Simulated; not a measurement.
## Molecular dynamics, with input and output: CH7AlFGaSi2

- system: CH7AlFGaSi2
- method: RKS r2SCAN/6-31G*

The geometry comes from this level: PBE0-D4/def2-TZVP. Figures and captions count atoms from 1; the log counts them from 0 in places.

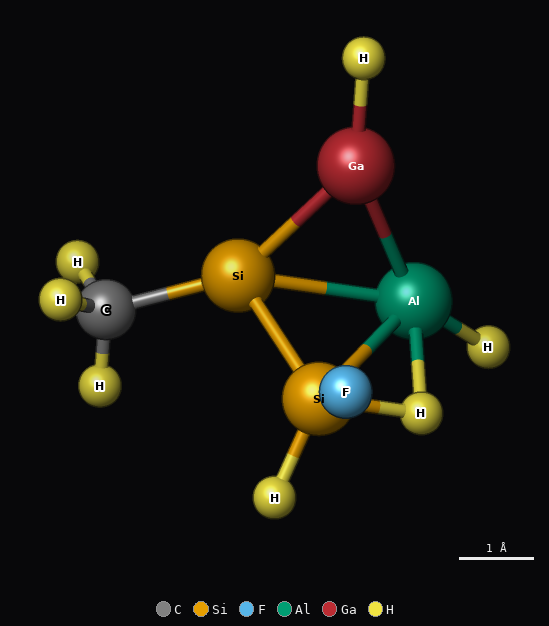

Figure 1. The starting structure (ball-and-stick view, seen at a tilt). Sticks mark near contacts.

## Results in brief

- outcome: finished
- mean temperature over the second half: 302 K
- trajectory: 30 steps, 15 fs
- ensemble: nvt_nose_hoover
- temperature in the input: 500 K
- time step: 0.5 fs
- potential energy (last step): −78585.5939 eV
- SCF solution under orbital rotations (last step): stable
- largest force (length of the vector) (last step): 1.546 eV/Å
- dipole moment (last step): 1.76 D
- hardware: 2 CPU threads, shared host
- wall time: 3.4 min (CPU time 6.3 min)
- peak memory: 0.28 GiB

## Remarks

So short a trajectory is not equilibrated. The temperature stays far from the 500 K of the thermostat over the second half: the run isn't equilibrated.

## Input
```yaml
crystal:
  periodic: [false, false, false]
  atoms:
    - {symbol: C, position_ang: [-2.058844, -1.012959, -0.622217]}
    - {symbol: Si, position_ang: [-0.739566, 0.023879, 0.254258]}
    - {symbol: Si, position_ang: [1.401599, -0.556386, -0.421156]}
    - {symbol: F, position_ang: [2.424365, -1.395945, 0.489017]}
    - {symbol: Al, position_ang: [0.849392, 1.942541, 0.033208]}
    - {symbol: Ga, position_ang: [0.207142, 0.909682, 2.199732]}
    - {symbol: H, position_ang: [-2.124670, -2.005375, -0.171332]}
    - {symbol: H, position_ang: [-1.835182, -1.119307, -1.685273]}
    - {symbol: H, position_ang: [-3.030266, -0.525292, -0.517989]}
    - {symbol: H, position_ang: [1.443456, -1.189706, -1.764294]}
    - {symbol: H, position_ang: [2.187468, 0.761282, -0.682489]}
    - {symbol: H, position_ang: [1.349643, 3.164836, -0.846267]}
    - {symbol: H, position_ang: [-0.074537, 1.002750, 3.734801]}
basis:
  gaussian: {orbitals: "6-31G*"}
hamiltonian: {xc: {name: r2SCAN}}
md: {timestep: 0.5 fs, n_steps: 30, ensemble: nvt_nose_hoover, temperature: 500, initial_velocities: maxwell_boltzmann, seed: 618}
```

Command:
```bash
dft run in.yaml --threads 2 --pin off --events-out ev --progress --plain --max-ram 20480MiB --backend cpu
```

## Log
```
Functional definition: r2SCAN
  name "r2SCAN"
  cite "Furness, Kaplan, Ning, Perdew & Sun, J. Phys. Chem. Lett. 11, 8208 (2020) doi:10.1021/acs.jpclett.0c02405"
  cite "Furness, Kaplan, Ning, Perdew & Sun, J. Phys. Chem. Lett. 11, 9248 (2020) doi:10.1021/acs.jpclett.0c03077"
  parent r2scan
  parameter k0 = 0.174
  parameter k1 = 0.065
  parameter a1 = 4.9479
  exchange = r2scan_x(k0 = k0, k1 = k1, a1 = a1)
  correlation = r2scan_c
1607 factors; their error is unknown
mean field evaluation 1: about -78579.3106 eV, gradient 5.5e1 eV
mean field evaluation 2: about -78567.4164 eV, gradient 8.6e1 eV
mean field evaluation 4: about -78585.8342 eV, gradient 6.0e0 eV
mean field evaluation 8: about -78585.9748 eV, gradient 1.5e-1 eV
mean field evaluation 16: about -78585.8735 eV, gradient 1.2e-3 eV
mean field -78585.87347133 eV, -2887.9775826530 hartree, gradient 1.5e-5 eV, S^2 0.000000; 0 other end points of the search recorded, 0 dependent functions left out
the calculation of the forces begins
reference -78585.87349071 eV, -2887.9775833655 hartree; 47, 47 occupied and 89, 89 virtual orbitals, 1607 factors
md step     0: t =     0.00 fs  T =   500.0 K  F+E_penalty+E_count = -78585.87347133 eV  E_kin = 0.710930 eV  conserved = -78585.16254133 eV  (32 SCF iters)
these checks for a lower state are left out or cut short: starts, cluster_reference, orbital_swaps, neighbouring_geometries, increment
1607 factors; their error is unknown
mean field -78585.85913848 eV, -2887.9770559306 hartree, gradient 2.5e-5 eV, S^2 0.000000; 0 other end points of the search recorded, 0 dependent functions left out
the calculation of the forces begins
reference -78585.85915786 eV, -2887.9770566427 hartree; 47, 47 occupied and 89, 89 virtual orbitals, 1607 factors
md step     1: t =     0.50 fs  T =   490.0 K  F+E_penalty+E_count = -78585.85913848 eV  E_kin = 0.696720 eV  conserved = -78585.16241838 eV  (32 SCF iters)
[... from here on the SCF iterations and repeated set-up lines of each step are left out, up to the last step ...]
md step     2: t =     1.00 fs  T =   463.6 K  F+E_penalty+E_count = -78585.82082029 eV  E_kin = 0.659105 eV  conserved = -78585.16171585 eV  (33 SCF iters)
md step     3: t =     1.50 fs  T =   428.6 K  F+E_penalty+E_count = -78585.77005469 eV  E_kin = 0.609411 eV  conserved = -78585.16064835 eV  (33 SCF iters)
md step     4: t =     2.00 fs  T =   396.6 K  F+E_penalty+E_count = -78585.72361903 eV  E_kin = 0.563921 eV  conserved = -78585.15970921 eV  (33 SCF iters)
md step     5: t =     2.50 fs  T =   377.4 K  F+E_penalty+E_count = -78585.69602959 eV  E_kin = 0.536663 eV  conserved = -78585.15939019 eV  (33 SCF iters)
md step     6: t =     3.00 fs  T =   374.5 K  F+E_penalty+E_count = -78585.69228628 eV  E_kin = 0.532524 eV  conserved = -78585.15980442 eV  (33 SCF iters)
md step     7: t =     3.50 fs  T =   383.7 K  F+E_penalty+E_count = -78585.70617628 eV  E_kin = 0.545630 eV  conserved = -78585.16061390 eV  (33 SCF iters)
md step     8: t =     4.00 fs  T =   396.6 K  F+E_penalty+E_count = -78585.72515144 eV  E_kin = 0.563907 eV  conserved = -78585.16134399 eV  (32 SCF iters)
md step     9: t =     4.50 fs  T =   405.0 K  F+E_penalty+E_count = -78585.73741785 eV  E_kin = 0.575841 eV  conserved = -78585.16171579 eV  (33 SCF iters)
md step    10: t =     5.00 fs  T =   404.3 K  F+E_penalty+E_count = -78585.73639641 eV  E_kin = 0.574863 eV  conserved = -78585.16171766 eV  (33 SCF iters)
md step    11: t =     5.50 fs  T =   393.9 K  F+E_penalty+E_count = -78585.72128201 eV  E_kin = 0.560043 eV  conserved = -78585.16147274 eV  (33 SCF iters)
md step    12: t =     6.00 fs  T =   376.0 K  F+E_penalty+E_count = -78585.69539153 eV  E_kin = 0.534573 eV  conserved = -78585.16110676 eV  (33 SCF iters)
md step    13: t =     6.50 fs  T =   354.4 K  F+E_penalty+E_count = -78585.66424933 eV  E_kin = 0.503893 eV  conserved = -78585.16070230 eV  (32 SCF iters)
md step    14: t =     7.00 fs  T =   333.6 K  F+E_penalty+E_count = -78585.63419263 eV  E_kin = 0.474282 eV  conserved = -78585.16031782 eV  (33 SCF iters)
md step    15: t =     7.50 fs  T =   317.7 K  F+E_penalty+E_count = -78585.61129835 eV  E_kin = 0.451749 eV  conserved = -78585.16002301 eV  (34 SCF iters)
md step    16: t =     8.00 fs  T =   310.0 K  F+E_penalty+E_count = -78585.60018270 eV  E_kin = 0.440822 eV  conserved = -78585.15990628 eV  (34 SCF iters)
md step    17: t =     8.50 fs  T =   311.7 K  F+E_penalty+E_count = -78585.60260653 eV  E_kin = 0.443190 eV  conserved = -78585.16004066 eV  (34 SCF iters)
md step    18: t =     9.00 fs  T =   321.2 K  F+E_penalty+E_count = -78585.61639282 eV  E_kin = 0.456673 eV  conserved = -78585.16043335 eV  (33 SCF iters)
md step    19: t =     9.50 fs  T =   334.2 K  F+E_penalty+E_count = -78585.63537613 eV  E_kin = 0.475187 eV  conserved = -78585.16100375 eV  (34 SCF iters)
md step    20: t =    10.00 fs  T =   344.7 K  F+E_penalty+E_count = -78585.65074197 eV  E_kin = 0.490078 eV  conserved = -78585.16159177 eV  (33 SCF iters)
md step    21: t =    10.50 fs  T =   346.5 K  F+E_penalty+E_count = -78585.65358517 eV  E_kin = 0.492644 eV  conserved = -78585.16199042 eV  (33 SCF iters)
md step    22: t =    11.00 fs  T =   335.7 K  F+E_penalty+E_count = -78585.63814755 eV  E_kin = 0.477328 eV  conserved = -78585.16199750 eV  (33 SCF iters)
md step    23: t =    11.50 fs  T =   312.8 K  F+E_penalty+E_count = -78585.60489435 eV  E_kin = 0.444705 eV  conserved = -78585.16149749 eV  (33 SCF iters)
md step    24: t =    12.00 fs  T =   283.4 K  F+E_penalty+E_count = -78585.56206747 eV  E_kin = 0.402909 eV  conserved = -78585.16059305 eV  (33 SCF iters)
md step    25: t =    12.50 fs  T =   257.2 K  F+E_penalty+E_count = -78585.52383502 eV  E_kin = 0.365720 eV  conserved = -78585.15967390 eV  (33 SCF iters)
md step    26: t =    13.00 fs  T =   243.8 K  F+E_penalty+E_count = -78585.50427284 eV  E_kin = 0.346705 eV  conserved = -78585.15924965 eV  (33 SCF iters)
md step    27: t =    13.50 fs  T =   247.6 K  F+E_penalty+E_count = -78585.50982611 eV  E_kin = 0.352063 eV  conserved = -78585.15957535 eV  (33 SCF iters)
md step    28: t =    14.00 fs  T =   265.2 K  F+E_penalty+E_count = -78585.53557937 eV  E_kin = 0.377101 eV  conserved = -78585.16043528 eV  (33 SCF iters)
md step    29: t =    14.50 fs  T =   287.7 K  F+E_penalty+E_count = -78585.56834839 eV  E_kin = 0.409133 eV  conserved = -78585.16133805 eV  (33 SCF iters)
these checks for a lower state are left out or cut short: starts, cluster_reference, orbital_swaps, neighbouring_geometries, increment
1607 factors; their error is unknown
mean field -78585.59388725 eV, -2887.9673081277 hartree, gradient 2.5e-5 eV, S^2 0.000000; 0 other end points of the search recorded, 0 dependent functions left out
the calculation of the forces begins
reference -78585.59390663 eV, -2887.9673088400 hartree; 47, 47 occupied and 89, 89 virtual orbitals, 1607 factors
1607 factors; their error is unknown
mean field evaluation 256: about -78585.5939 eV, gradient 2.5e-5 eV
mean field -78585.59388725 eV, -2887.9673081277 hartree, gradient 2.5e-5 eV, S^2 0.000000; 1 other end points of the search recorded, 0 dependent functions left out
the calculation of the forces begins
reference -78585.59390663 eV, -2887.9673088400 hartree; 47, 47 occupied and 89, 89 virtual orbitals, 1607 factors
md step    30: t =    15.00 fs  T =   305.4 K  F+E_penalty+E_count = -78585.59388725 eV  E_kin = 0.434299 eV  conserved = -78585.16189748 eV  (33 SCF iters)
```

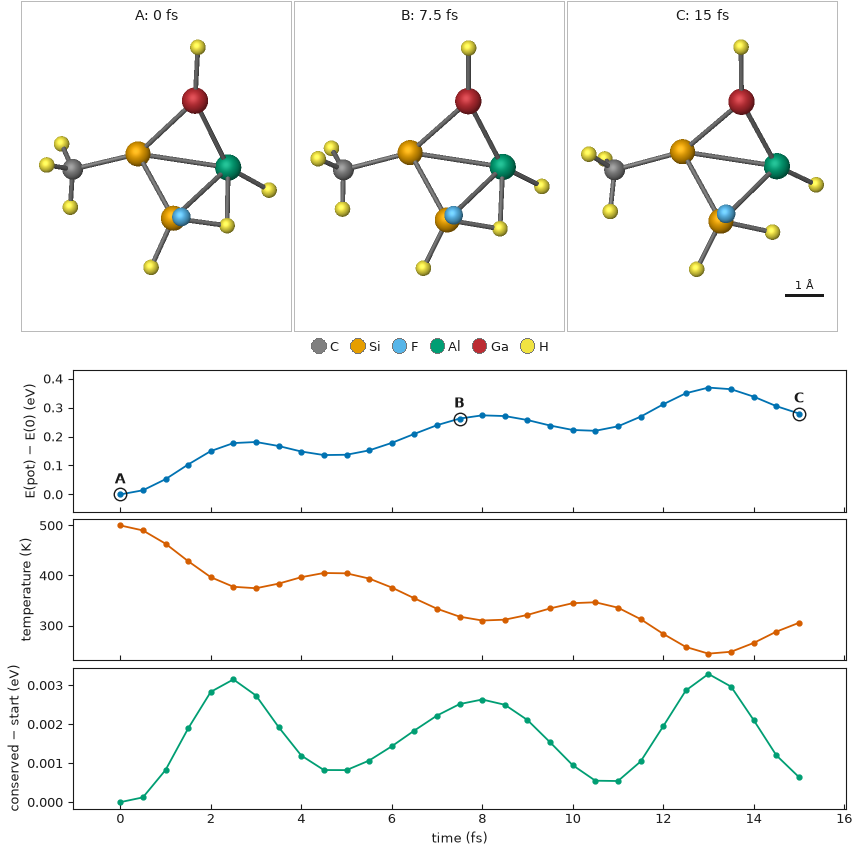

Figure 2. Frames of the molecular dynamics (ball-and-stick, seen at a tilt) above the curves, on which the letters mark them. The trajectory kept here has 31 frames over 15 fs. The temperature starts at 500 K, ranges from 244 to 500 K and averages 302 K over the second half. The potential energy ends 0.280 eV above its first value. The conserved quantity stays within 0.0033 eV. After an unweighted best fit of the last frame on the first, the root-mean-square displacement is 0.22 Å, and H9 has moved furthest (0.40 Å).

```
Total energy: -78585.59390663 eV, -2887.9673088400 hartree
Atom 0 at    -2.120715    -1.107099    -0.639702 Å, force     1.359206    -0.533297    -0.508363 eV/Å
Atom 1 at    -0.821566     0.040132     0.277675 Å, force     0.943184    -0.071250    -0.801044 eV/Å
Atom 2 at     1.464406    -0.552593    -0.478300 Å, force    -1.255276     0.300200     0.796498 eV/Å
Atom 3 at     2.373080    -1.413695     0.570814 Å, force     0.004792     0.215347    -0.496619 eV/Å
Atom 4 at     0.871741     2.012198     0.068296 Å, force    -0.535606    -0.252794    -0.308835 eV/Å
Atom 5 at     0.233604     0.900935     2.185146 Å, force    -0.191532    -0.212080     0.488214 eV/Å
Atom 6 at    -2.380361    -1.949788     0.017956 Å, force    -0.120660     0.178404    -0.093396 eV/Å
Atom 7 at    -1.663852    -1.533229    -1.578111 Å, force    -0.226521     0.316503     0.818530 eV/Å
Atom 8 at    -3.001377    -0.577389    -0.966850 Å, force    -0.527003     0.373935     0.142504 eV/Å
Atom 9 at     1.452134    -1.202893    -1.814020 Å, force     0.073086    -0.184059     0.023127 eV/Å
Atom 10 at     2.232541     0.723765    -0.850989 Å, force     0.197540     0.190968     0.137979 eV/Å
Atom 11 at     1.198660     3.341020    -0.815319 Å, force     0.119050    -0.407844     0.184072 eV/Å
Atom 12 at    -0.111800     0.925979     3.750595 Å, force     0.159740     0.085966    -0.382667 eV/Å
Dipole moment:    -0.175223    -0.040972    -0.318532 e Å
```

## Trajectory as extended XYZ (Å, eV, eV/Å), 8 of the 31 frames kept, from step=0 to step=30
```
13
Properties=species:S:1:pos:R:3:forces:R:3 step=0 time_fs=0.0 energy=-78585.87347 temperature=500.0
C    -2.0588   -1.0130   -0.6222   -0.0316  -0.0562  -0.0627
Si   -0.7396    0.0239    0.2543    0.1221   0.1634   0.1809
Si    1.4016   -0.5564   -0.4212   -0.2504   0.3083  -0.1804
F     2.4244   -1.3959    0.4890    0.3297  -0.3141   0.3355
Al    0.8494    1.9425    0.0332   -0.0521  -0.0558   0.1291
Ga    0.2071    0.9097    2.1997    0.0417   0.0169  -0.0476
H    -2.1247   -2.0054   -0.1713   -0.0294  -0.1343   0.0460
H    -1.8352   -1.1193   -1.6853   -0.0061  -0.0299  -0.1550
H    -3.0303   -0.5253   -0.5180   -0.1232   0.0451   0.0020
H     1.4435   -1.1897   -1.7643   -0.0257  -0.0120  -0.1072
H     2.1875    0.7613   -0.6825    0.0119   0.0085  -0.0784
H     1.3496    3.1648   -0.8463    0.0345   0.0608  -0.0705
H    -0.0745    1.0028    3.7348   -0.0215  -0.0006   0.0083
13
Properties=species:S:1:pos:R:3:forces:R:3 step=4 time_fs=2.0 energy=-78585.72362 temperature=396.6
C    -2.0749   -1.0230   -0.6238    2.7800  -1.5255  -1.0481
Si   -0.7533    0.0256    0.2581    0.3845   0.1362   0.0622
Si    1.4164   -0.5601   -0.4262   -0.8878   0.5760  -0.8712
F     2.4129   -1.3951    0.4976    0.6073  -0.4763   0.4273
Al    0.8542    1.9540    0.0372   -0.2941  -0.5001   0.3387
Ga    0.2107    0.9087    2.1982    0.0743  -0.0428  -0.4147
H    -2.1597   -2.0008   -0.1295    0.0580   0.0232  -0.1270
H    -1.7705   -1.1731   -1.7048   -0.4638   0.0908   1.0372
H    -2.9899   -0.5594   -0.5672   -2.4507   1.3010   0.0081
H     1.4255   -1.1918   -1.8120    0.0699   0.1904   0.5048
H     2.1837    0.7794   -0.7132    0.0096  -0.1786  -0.0138
H     1.3084    3.1712   -0.8238    0.1844   0.3641  -0.2899
H    -0.0779    0.9844    3.7067   -0.0715   0.0414   0.3865
13
Properties=species:S:1:pos:R:3:forces:R:3 step=9 time_fs=4.5 energy=-78585.73742 temperature=405.0
C    -2.0842   -1.0414   -0.6300    0.8514  -0.4742  -0.4915
Si   -0.7697    0.0279    0.2631    0.6097   0.1314  -0.0781
Si    1.4330   -0.5635   -0.4342   -1.5028   0.9247  -1.1893
F     2.4004   -1.3955    0.5097    0.8301  -0.5979   0.4762
Al    0.8597    1.9674    0.0428   -0.4468  -0.7273   0.3668
Ga    0.2151    0.9074    2.1960    0.0701  -0.0949  -0.5684
H    -2.2006   -1.9936   -0.0844    0.0590   0.1294  -0.2455
H    -1.7144   -1.2357   -1.6774   -0.6123   0.0880   0.8543
H    -3.0489   -0.5435   -0.6300   -0.2281   0.2019  -0.1932
H     1.4073   -1.1845   -1.8443    0.1793   0.2230   0.7871
H     2.1797    0.7921   -0.7521    0.0334  -0.3048   0.0596
H     1.2667    3.1985   -0.8111    0.2406   0.4305  -0.3397
H    -0.0858    0.9638    3.6925   -0.0838   0.0702   0.5616
13
Properties=species:S:1:pos:R:3:forces:R:3 step=13 time_fs=6.5 energy=-78585.66425 temperature=354.4
C    -2.0878   -1.0582   -0.6367   -1.3393   0.9249   0.7361
Si   -0.7819    0.0300    0.2669    0.7169   0.1270  -0.2009
Si    1.4441   -0.5649   -0.4424   -1.7757   1.1539  -0.8815
F     2.3922   -1.3971    0.5203    0.8598  -0.5926   0.4227
Al    0.8633    1.9769    0.0479   -0.4555  -0.5739   0.1682
Ga    0.2187    0.9064    2.1938    0.0059  -0.1193  -0.3249
H    -2.2309   -1.9829   -0.0581   -0.0076   0.0514  -0.1829
H    -1.6944   -1.2826   -1.6205   -0.2163  -0.1430  -0.4759
H    -3.1169   -0.5166   -0.6873    1.7500  -0.8430  -0.0938
H     1.4001   -1.1696   -1.8380    0.2235   0.0556   0.5501
H     2.1779    0.7898   -0.7808    0.0782  -0.2846   0.1041
H     1.2434    3.2381   -0.8150    0.1859   0.1676  -0.1661
H    -0.0957    0.9502    3.7040   -0.0259   0.0761   0.3447
13
Properties=species:S:1:pos:R:3:forces:R:3 step=17 time_fs=8.5 energy=-78585.60261 temperature=311.7
C    -2.0952   -1.0723   -0.6412   -1.7223   1.4393   1.3768
Si   -0.7931    0.0323    0.2705    0.7950   0.0965  -0.3491
Si    1.4528   -0.5647   -0.4517   -1.8472   1.3016  -0.1191
F     2.3858   -1.3999    0.5319    0.7557  -0.4869   0.2756
Al    0.8663    1.9857    0.0532   -0.4356  -0.3014  -0.0960
Ga    0.2224    0.9052    2.1915   -0.0866  -0.1390   0.0823
H    -2.2614   -1.9704   -0.0387   -0.0669  -0.0889  -0.0449
H    -1.6825   -1.3349   -1.5805    0.1649  -0.3469  -1.3103
H    -3.1235   -0.5192   -0.7481    1.9090  -0.9454   0.0465
H     1.4012   -1.1529   -1.8118    0.2142  -0.2480  -0.0329
H     2.1792    0.7769   -0.8057    0.1428  -0.1650   0.1318
H     1.2271    3.2838   -0.8251    0.1127  -0.1939   0.0676
H    -0.1064    0.9395    3.7283    0.0643   0.0779  -0.0282
13
Properties=species:S:1:pos:R:3:forces:R:3 step=21 time_fs=10.5 energy=-78585.65358 temperature=346.5
C    -2.1076   -1.0822   -0.6418    0.2477   0.4368   0.4739
Si   -0.8032    0.0347    0.2736    0.8625   0.0430  -0.5117
Si    1.4590   -0.5627   -0.4612   -1.7665   1.2905   0.7516
F     2.3808   -1.4037    0.5440    0.5553  -0.3018   0.0569
Al    0.8687    1.9940    0.0583   -0.4353  -0.0976  -0.2997
Ga    0.2259    0.9040    2.1893   -0.1664  -0.1608   0.4315
H    -2.2944   -1.9610   -0.0211   -0.0823  -0.1355   0.0281
H    -1.6667   -1.3989   -1.5843   -0.1215  -0.0779  -0.3148
H    -3.0621   -0.5551   -0.8078    0.3139  -0.0777  -0.0188
H     1.4104   -1.1458   -1.7869    0.1683  -0.5421  -0.6314
H     2.1859    0.7579   -0.8256    0.2130   0.0088   0.1401
H     1.2153    3.3224   -0.8328    0.0689  -0.4665   0.2385
H    -0.1146    0.9318    3.7517    0.1423   0.0808  -0.3442
13
Properties=species:S:1:pos:R:3:forces:R:3 step=26 time_fs=13.0 energy=-78585.50427 temperature=243.8
C    -2.1204   -1.0935   -0.6404    3.2866  -1.5561  -0.1271
Si   -0.8142    0.0377    0.2764    0.9170  -0.0287  -0.6988
Si    1.4633   -0.5579   -0.4716   -1.5373   0.8629   1.1161
F     2.3762   -1.4092    0.5592    0.2475  -0.0151  -0.2561
Al    0.8708    2.0042    0.0642   -0.4759  -0.0701  -0.3865
Ga    0.2303    0.9024    2.1868   -0.2104  -0.1900   0.6036
H    -2.3400   -1.9553    0.0016   -0.0870   0.0389  -0.0510
H    -1.6552   -1.4809   -1.6005   -0.4665   0.3622   0.9659
H    -2.9844   -0.5949   -0.8871   -2.2959   1.4142  -0.4968
H     1.4308   -1.1652   -1.7882    0.1139  -0.5254  -0.5983
H     2.2059    0.7351   -0.8429    0.2531   0.1789   0.1350
H     1.2043    3.3456   -0.8297    0.0724  -0.5561   0.2872
H    -0.1173    0.9266    3.7624    0.1826   0.0844  -0.4931
13
Properties=species:S:1:pos:R:3:forces:R:3 step=30 time_fs=15.0 energy=-78585.59389 temperature=305.4
C    -2.1207   -1.1071   -0.6397    1.3592  -0.5333  -0.5084
Si   -0.8216    0.0401    0.2777    0.9432  -0.0712  -0.8010
Si    1.4644   -0.5526   -0.4783   -1.2553   0.3002   0.7965
F     2.3731   -1.4137    0.5708    0.0048   0.2153  -0.4966
Al    0.8717    2.0122    0.0683   -0.5356  -0.2528  -0.3088
Ga    0.2336    0.9009    2.1851   -0.1915  -0.2121   0.4882
H    -2.3804   -1.9498    0.0180   -0.1207   0.1784  -0.0934
H    -1.6639   -1.5332   -1.5781   -0.2265   0.3165   0.8185
H    -3.0014   -0.5774   -0.9668   -0.5270   0.3739   0.1425
H     1.4521   -1.2029   -1.8140    0.0731  -0.1841   0.0231
H     2.2325    0.7238   -0.8510    0.1975   0.1910   0.1380
H     1.1987    3.3410   -0.8153    0.1191  -0.4078   0.1841
H    -0.1118    0.9260    3.7506    0.1597   0.0860  -0.3827
```

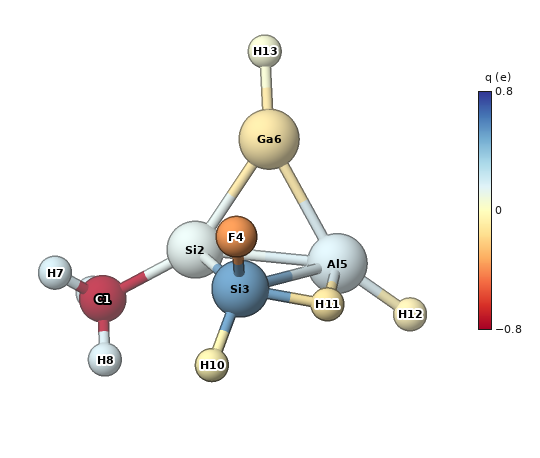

Figure 3. Mulliken charges, as the colour of each atom (ball-and-stick view, seen at a tilt; atoms are numbered from 1 in the order of the input). By element: C −0.76, Si +0.14 to +0.51, F −0.36, Al +0.19, Ga −0.13 and H −0.12 to +0.22 e.

Hardware used: 2 threads of AMD EPYC 7R13. The machine was shared, and the program was a development build.
